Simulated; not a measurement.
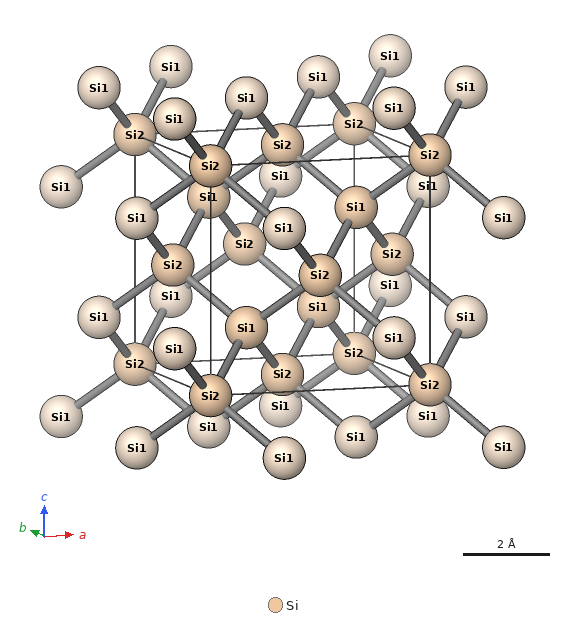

Fig. 1: The structure as given in the input (ball-and-stick view of the cell 4 times as large as that of the calculation, set on its symmetry axes, seen slightly off an axis; neighbours outside the cell are drawn fainter; atoms are numbered from 1 in the order of the input). Near neighbours in the crystal (not all of them lie inside the picture): Si has 4 Si at 2.36 Å.

Single-point calculation, with input and output: Si

Si (Fd-3m, 2 atoms in the cell), computed with DFT PBEsol, scalar-relativistic, plane waves, PAW, no spin polarisation.

The structure derives from a Materials Project entry. Figures and captions count atoms from 1; the log counts them from 0 in places.

Input:
```yaml
crystal:
  lattice:
    - [0.0, 2.7218511865, 2.7218511865]
    - [2.7218511865, 0.0, 2.7218511865]
    - [2.7218511865, 2.7218511865, 0.0]
  atoms:
    - { symbol: Si, position: [0.25, 0.25, 0.25] }
    - { symbol: Si, position: [0.0, 0.0, 0.0] }
basis:
  ecutwfc: 420
kpoints:
  mp_grid: { grid: [6, 6, 6] }
hamiltonian:
  xc: pbesol
scf:
  occupations: { method: gaussian, width: 0.1 }
output:
  forces: true
  stress: true
  eigenvalues: true
```

Launched with:
```bash
dft run input.yaml --threads 8 --pin off --max-ram 16384MiB --backend cpu --events-out ev --progress --plain --runs-dir out
```

The program's output:
```
Engine: dft, aarch64-unknown-linux-gnu
Pseudopotentials: kind: paw
Pseudopotential: Si, paw, valence charge 4, recommended cutoff 420 eV (normal), Si.paw
Functional definition: PBEsol
  exchange = pbesol_x
  correlation = pbesol_c
Crystal: 2 atoms, lattice volume = 40.330 Å³
Basis set: ecut = 420 eV, 749 PW (Γ), exchange–correlation on 54×54×54 points (8 copies of the dense FFT grid, shifted against one another)
Bands: 8, of which v1, the nominal top of the filled ones, is band 4 counted from 1 (3 counted from 0)
Symmetry: 48 space group operations
Space group: Fd-3m (ITA 227), of the structure as read, at distance tolerance 3.4e-5 Å
k-points: 16 of 216
Non-local potential: Si, projectors of the file, l = 0: 2, l = 1: 2, l = 2: 2
PAW form: soft (Blöchl's): semilocal exchange-correlation on the pseudo side does not see the compensation charge
PAW frozen core: Si, regenerated for the run's functional, and the local potential with it (the file was generated under x = pbe(κ = 0.804, μ = 0.2195149727645171), c = pbe(β = 0.06672455060314922))
PAW one-centre angular grid: Si, 110 points (default); XC on 64 Gauss nodes
Initial density: superposition of atomic densities (neutral atoms: chi_scale 0, normalization atom), corrected by the library's trained network
Initial wavefunctions: pseudopotential atomic-orbital guess
Functional: x = pbesol(κ = 0.804, μ = 0.12345679012345678), c = pbesol(β = 0.046)
SCF iter   1: F=—  HF=-1242.959347 eV  |F-HF|=—  |Δ(HF+E_count)|=         —  Δρ=2.47e-3  dr2=2.72e-3  ethr=1.77e-3  ⟨swp⟩=5.7  Hψ=1086  notcnv=0
preconditioner: auto → none  [insulator: Δε(μ)=0.585 eV  Ē_g=9.390 eV  σ=0.100 eV  W_gap=1.00  n_scr=8 (ndim 8)  ℏωp=16.5 eV  f_vac=0.000  D(μ)=0.00/eV (n_scr^D=0)  ε∞_Penn≈4.1]
SCF iter   2: F=—  HF=-1242.959082 eV  |F-HF|=—  |Δ(HF+E_count)|=   2.66e-4  Δρ=9.64e-4  dr2=3.38e-4  ethr=3.40e-5  ⟨swp⟩=1.8  Hψ=293  notcnv=0
SCF iter   3: F=—  HF=-1242.959074 eV  |F-HF|=—  |Δ(HF+E_count)|=   7.71e-6  Δρ=1.54e-4  dr2=5.58e-6  ethr=4.23e-6  ⟨swp⟩=2.0  Hψ=192  notcnv=0
SCF iter   4: F=—  HF=-1242.959083 eV  |F-HF|=—  |Δ(HF+E_count)|=   9.31e-6  Δρ=1.35e-5  dr2=5.47e-8  ethr=6.98e-8  ⟨swp⟩=2.0  Hψ=184  notcnv=0
iter 5 did not close the SCF: its close was put off for the readings that it lacked (scf_convergence_deferred on its scf_iter line)
SCF iter   5: F=-1242.959083 eV  HF=-1242.959083 eV  |F-HF|=5.29e-10  |Δ(HF+E_count)|=   6.48e-9  Δρ=3.02e-6  dr2=1.97e-9  ethr=6.84e-10  ⟨swp⟩=2.0  Hψ=184  notcnv=0
SCF iter   6: F=-1242.959083 eV  HF=-1242.959083 eV  |F-HF|=5.46e-12  |Δ(HF+E_count)|=  6.23e-10  Δρ=2.52e-7  dr2=1.66e-11  ethr=2.46e-11  ⟨swp⟩=1.5  Hψ=387  notcnv=0
SCF 1 converged in 6 iterations: F = -1242.959083 eV  dr2 = 1.66e-11
  greatest PAW one-centre occupation: 0.635 electrons in one spin orbital (limit 2), on the Si atom at site 1 (counted from 0), in its partial waves of l = 0
SCF converged after 6 iterations
Free energy (F): -1242.959083 eV
Harris-Foulkes:  -1242.959083 eV  (|F-HF|=5.46e-12)
Internal energy: -1242.959083 eV  (E = F + TS)
E sigma→0 (E₀):  -1242.959083 eV
Entropy (-TS):   -0.000000 eV (-0.000 meV/atom)
Fermi energy:    6.410416 eV
--- Per-component energies (eV) ---
  E_band       = 8.416958
  E_kinetic    = 80.447053
  E_local      = -55.126630  (includes V_loc(G=0)·N_el)
  E_nonlocal   = 52.006140
  E_hartree    = 14.777374
  E_xc         = -109.246257
  E_vxc        = -93.522642  (∫ρ·V_xc dr)
  E_paw        = -997.893936  (= ΣΔE_a)
  E_vpaw       = -4.941741  (= ΣTr[D̂ρ^β])
  E_aug_tail   = 0.000012  (compensation charges beyond the density's cutoff)
  E_ewald      = -227.985960
  E_core_change = 0.063121  (= ΣΔE_core)
  E_smearing   = -0.000000  (= −TS)
  E_closure    = -0.000000  (closes the sum)
  Σ components = -1242.959083   (vs F -1242.959083, Δ=0.00e0)
--- Forces (eV/Å), atoms counted from 1 ---
  atom   1  Si     0.00000000    -0.00000000    -0.00000000
  atom   2  Si    -0.00000000     0.00000000    -0.00000000
  max |Σ_I F_I| component: 3.70e-17 eV/Å
--- Stress (GPa, compression-positive) ---
       -0.441905       0.000000      -0.000000
        0.000000      -0.441905      -0.000000
        0.000000      -0.000000      -0.441905
  P = ⅓ Tr σ = -0.4419 GPa (-4.419 kbar)
--- Band table (eV; the first three rows and the last of 16) ---
  k-point 0: bands = ["-5.8255", "6.1153", "6.1153", "6.1153", "8.6284", "8.6284", "8.6284", "9.3443"]
  k-point 1: bands = ["-5.4652", "3.7210", "5.6631", "5.6631", "8.3780", "9.2754", "9.2754", "11.4485"]
  k-point 2: bands = ["-4.4512", "0.7706", "5.1146", "5.1146", "7.7781", "9.5624", "9.5624", "13.7930"]
  k-point 15: bands = ["-1.5700", "-1.5700", "2.4497", "2.4497", "8.7713", "8.7713", "12.7849", "12.7849"]
```

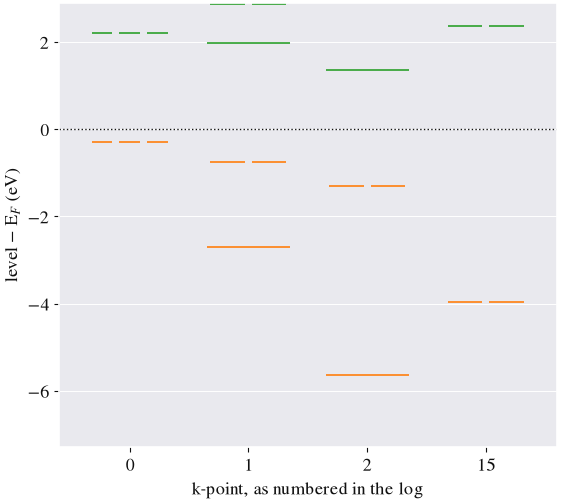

Fig. 2: Kohn–Sham levels near the Fermi level (dotted) at the few k-points that the log prints; levels within 0.02 eV of each other stand side by side. Among these points the highest filled and lowest empty levels are 1.66 eV apart; the gap on the full mesh, 0.60 eV, has an edge at a point that isn't printed.

Results in brief:

- outcome: converged
- space group (tolerance 0.01 Å): Fd-3m (227)
- electrons treated: 8
- free energy: −1242.9591 eV
- Fermi energy: 6.410 eV
- gap on the k-point mesh: 0.60 eV
- pressure: −0.44 GPa
- largest force (length of the vector): under 0.001 eV/Å
- hardware: 8 threads of Arm Neoverse V2, 24 GiB of memory available, shared host
- peak memory: 0.27 GiB

Run time: the PBEsol single point behind this (2 atoms in its input) took 0.22 s of wall time on 8 threads of Arm Neoverse V2. The machine was shared, so the time is rough. The program was a development build.
